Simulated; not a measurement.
**Single-point calculation, with input and output: Rh**

Rh (2 atoms in the cell), computed with DFT, PBEsol, plane waves, PAW, PAW set soft_1, no spin polarisation.

The structure derives from a Materials Project entry. Some settings of this run were made unusual or wrong on purpose.

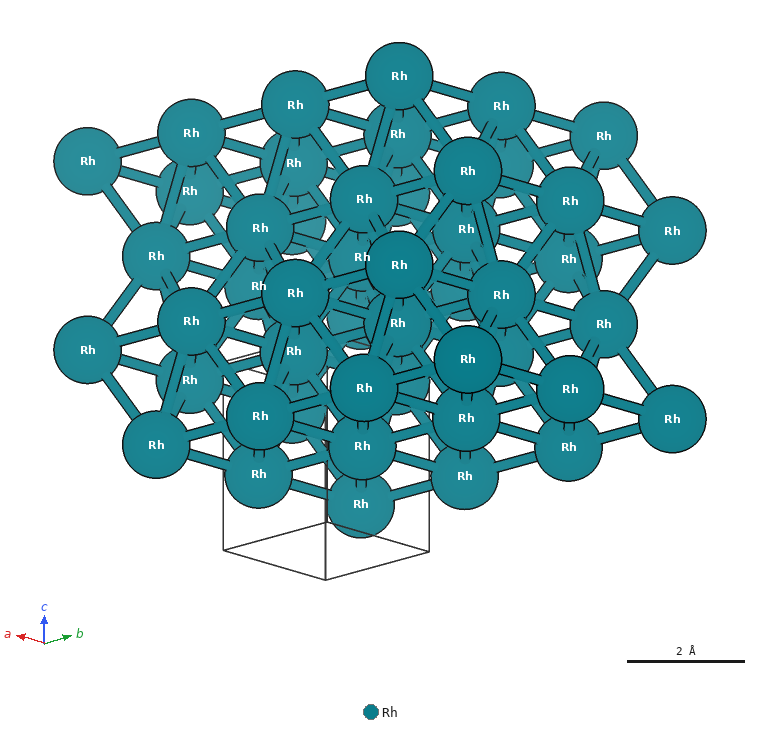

Figure 1. The structure as given in the input (ball-and-stick view of the cell of the calculation, repeated 3 × 4 × 2, seen at an oblique angle).

**Input**
```yaml
crystal:
  lattice:
    - [2.03836303, 0.0, 0.0]
    - [-1.01918151, 1.76527416, 0.0]
    - [0.0, 0.0, 3.70268644]
  atoms:
    - { symbol: Rh, position: [0.6666666667, 0.3333333333, 0.75] }
    - { symbol: Rh, position: [0.3333333333, 0.6666666667, 0.25] }
basis:
  ecutwfc: 420
kpoints:
  mp_grid: { grid: [21, 21, 12] }
hamiltonian:
  xc: pbesol
  pseudopotentials: { kind: paw, paw: { folder: soft_1 } }
scf:
  occupations: { method: gaussian, width: 0.15 }
  max_iter: 50
output:
  forces: true
  eigenvalues: true
  stress: true
```

Machine: 1 thread of Arm Neoverse N1, 98 GiB of memory available, shared host.

Command:
```bash
dft run input.yaml --threads 1 --pin off --max-ram 2048MiB --backend cpu --events-out ev --progress --plain --runs-dir out
```

**The program's output**
```
Warning: [file] the record states the generating functional pbe (its physics header spells it `PBE`), which answers neither for hamiltonian.xc's functional nor for the pbesol family's — results may be inconsistent (PPs are generated against a specific XC)
Engine: dft, aarch64-unknown-linux-gnu
Pseudopotentials: kind: paw
Pseudopotential: Rh, paw, valence charge 17, recommended cutoff 420 eV (normal), [file]
Functional definition: PBEsol
  exchange = pbesol_x
  correlation = pbesol_c
Crystal: 2 atoms, lattice volume = 13.323 Å³
Basis set: ecut = 420 eV, 259 PW (Γ), exchange–correlation on 30×30×50 points (8 copies of the dense FFT grid, shifted against one another)
Bands: 21, of which v1, the nominal top of the filled ones, is band 17 counted from 1 (16 counted from 0)
Symmetry: 24 space group operations
Space group: P63/mmc (ITA 194), of the structure as read, at distance tolerance 2.4e-5 Å
k-points: 336 of 5292
Non-local potential: Rh, projectors of the file, l = 0: 3, l = 1: 2, l = 2: 2, l = 3: 1
PAW form: soft (Blöchl's): semilocal exchange-correlation on the pseudo side does not see the compensation charge
PAW frozen core: Rh, regenerated for the run's functional, and the local potential with it (the file was generated under x = pbe(κ = 0.804, μ = 0.2195149727645171), c = pbe(β = 0.06672455060314922))
PAW one-centre angular grid: Rh, 590 points (default); XC on 64 Gauss nodes
Initial density: superposition of atomic densities (chi_scale 0.1, normalization cell)
Initial wavefunctions: pseudopotential atomic-orbital guess
Functional: x = pbesol(κ = 0.804, μ = 0.12345679012345678), c = pbesol(β = 0.046)
SCF iter   1: F=—  HF=-12650.777975 eV  |F-HF|=—  |Δ(HF+E_count)|=         —  Δρ=7.95e-2  dr2=1.79e-1  ethr=3.10e-3  ⟨swp⟩=5.2  Hψ=34410  notcnv=0
preconditioner: auto → none  [metal: Δε(μ)=0.010 eV  Ē_g=33.391 eV  σ=0.150 eV  W_gap=0.04  n_scr=2 (ndim 8)  ℏωp=55.7 eV  f_vac=0.000  D(μ)=1.01/eV (n_scr^D=10)  sad-step TF]
SCF iter   2: F=—  HF=-12651.225265 eV  |F-HF|=—  |Δ(HF+E_count)|=   4.47e-1  Δρ=4.85e-2  dr2=6.73e-2  ethr=5.27e-4  ⟨swp⟩=2.2  Hψ=11511  notcnv=0  defer=93
SCF iter   3: F=—  HF=-12651.376493 eV  |F-HF|=—  |Δ(HF+E_count)|=   1.51e-1  Δρ=6.46e-3  dr2=3.59e-3  ethr=1.98e-4  ⟨swp⟩=2.8  Hψ=12546  notcnv=0  defer=93
SCF iter   4: F=—  HF=-12651.375080 eV  |F-HF|=—  |Δ(HF+E_count)|=   1.41e-3  Δρ=1.43e-3  dr2=7.10e-5  ethr=1.05e-5  ⟨swp⟩=2.0  Hψ=11509  notcnv=0  defer=93
SCF iter   5: F=—  HF=-12651.375102 eV  |F-HF|=—  |Δ(HF+E_count)|=   2.22e-5  Δρ=7.67e-5  dr2=3.84e-7  ethr=2.09e-7  ⟨swp⟩=2.0  Hψ=12369  notcnv=0  defer=93
SCF iter   6: F=-12651.375102 eV  HF=-12651.375102 eV  |F-HF|=2.36e-10  |Δ(HF+E_count)|=   1.54e-7  Δρ=1.21e-5  dr2=4.45e-9  ethr=2.94e-10  ⟨swp⟩=7.8  Hψ=33870  notcnv=0
SCF 1 converged in 6 iterations: F = -12651.375102 eV  dr2 = 4.45e-9
  greatest PAW one-centre occupation: 1.006 electrons in one spin orbital (limit 2), on the Rh atom at site 1 (counted from 0), in its partial waves of l = 1
```

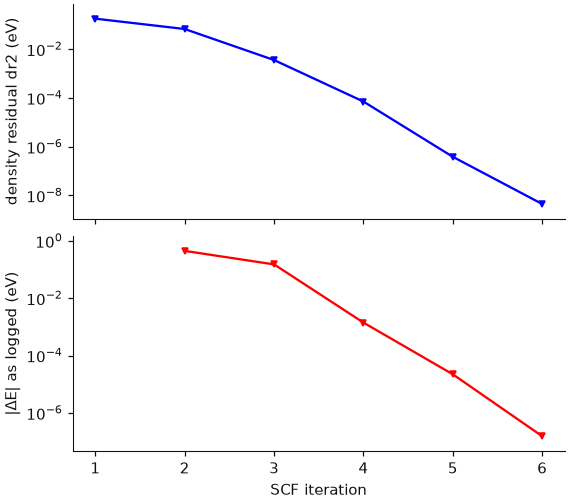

Figure 2. Convergence of the self-consistent field: density residual dr2 and size of the energy change against the SCF iteration. The residual falls at every step.

```
SCF converged after 6 iterations
Free energy (F): -12651.375102 eV
Harris-Foulkes:  -12651.375102 eV  (|F-HF|=2.36e-10)
Internal energy: -12651.363667 eV  (E = F + TS)
E sigma→0 (E₀):  -12651.369385 eV
Entropy (-TS):   -0.011435 eV (-5.717 meV/atom)
Fermi energy:    52.350102 eV
--- Per-component energies (eV) ---
  E_band       = 692.187793
  E_kinetic    = 1204.604764
  E_local      = -1176.842218  (includes V_loc(G=0)·N_el)
  E_nonlocal   = 641.208294
  E_hartree    = 599.653592
  E_xc         = -431.543355
  E_vxc        = -545.480872  (∫ρ·V_xc dr)
  E_paw        = -7112.461023  (= ΣΔE_a)
  E_vpaw       = -630.611302  (= ΣTr[D̂ρ^β])
  E_aug_tail   = 0.000252  (compensation charges beyond the density's cutoff)
  E_ewald      = -6376.536375
  E_core_change = 0.552401  (= ΣΔE_core)
  E_smearing   = -0.011435  (= −TS)
  E_closure    = 0.000000  (closes the sum)
  Σ components = -12651.375102   (vs F -12651.375102, Δ=0.00e0)
--- Forces (eV/Å), atoms counted from 1 ---
  atom   1  Rh    -0.00000000     0.00000000     0.00000000
  atom   2  Rh     0.00000000    -0.00000000     0.00000000
  max |Σ_I F_I| component: 1.73e-18 eV/Å
--- Stress (GPa, compression-positive) ---
     1262.979618      -0.000000       0.000000
       -0.000000    1262.979618       0.000000
        0.000000       0.000000     900.081977
  P = ⅓ Tr σ = 1142.0137 GPa (11420.137 kbar)
--- Band table (eV; the first three rows and the last of 336) ---
  k-point 0: bands = ["-31.7679", "-30.5140", "-1.6278", "3.9093", "4.4439", "4.4439", "4.9111", "4.9111", "38.2046", "39.4499", "41.2881", "43.3535", "43.3535", "44.4131", "44.4131", "48.8000", "48.8000", "52.7111", "52.9996", "52.9996", "64.8150"]
  k-point 1: bands = ["-31.7484", "-30.5375", "-1.5426", "3.8014", "4.4518", "4.4518", "4.9030", "4.9030", "38.2496", "39.6425", "41.2260", "43.3400", "43.3400", "44.3679", "44.3679", "48.9140", "48.9140", "52.3880", "52.9832", "52.9832", "64.4480"]
  k-point 2: bands = ["-31.6910", "-30.6061", "-1.2917", "3.4890", "4.4747", "4.4747", "4.8793", "4.8793", "38.3826", "40.2080", "41.0465", "43.3104", "43.3104", "44.2418", "44.2418", "49.2381", "49.2381", "51.4882", "52.9192", "52.9192", "64.0051"]
  k-point 335: bands = ["-29.1332", "-29.1332", "-0.7853", "-0.7853", "-0.2174", "-0.2174", "3.0926", "3.0926", "39.0192", "39.0192", "40.7813", "40.7813", "45.3683", "45.3683", "46.5511", "46.5511", "53.0561", "53.0561", "67.3810", "67.3810", "71.3174"]
```

**What the run reported**

```tsv
quantity	value
outcome	converged
space group (tolerance 0.01 Å)	P6₃/mmc (194)
electrons treated	34
free energy	−12651.3751 eV
Fermi energy	52.350 eV
gap on the k-point mesh	none (metallic)
pressure	1142.01 GPa
largest force (length of the vector)	under 0.001 eV/Å
wall time	8.5 s
peak memory	0.34 GiB
```

**What went wrong**

A setting was made wrong on purpose: a lattice far too small (`crystal.lattice`). The atoms are squeezed together and the pressure is enormous. The run converged all the same; its numbers are those of the faulty input and shouldn't be used. Warnings of the run: the PAW datasets were made with another functional.
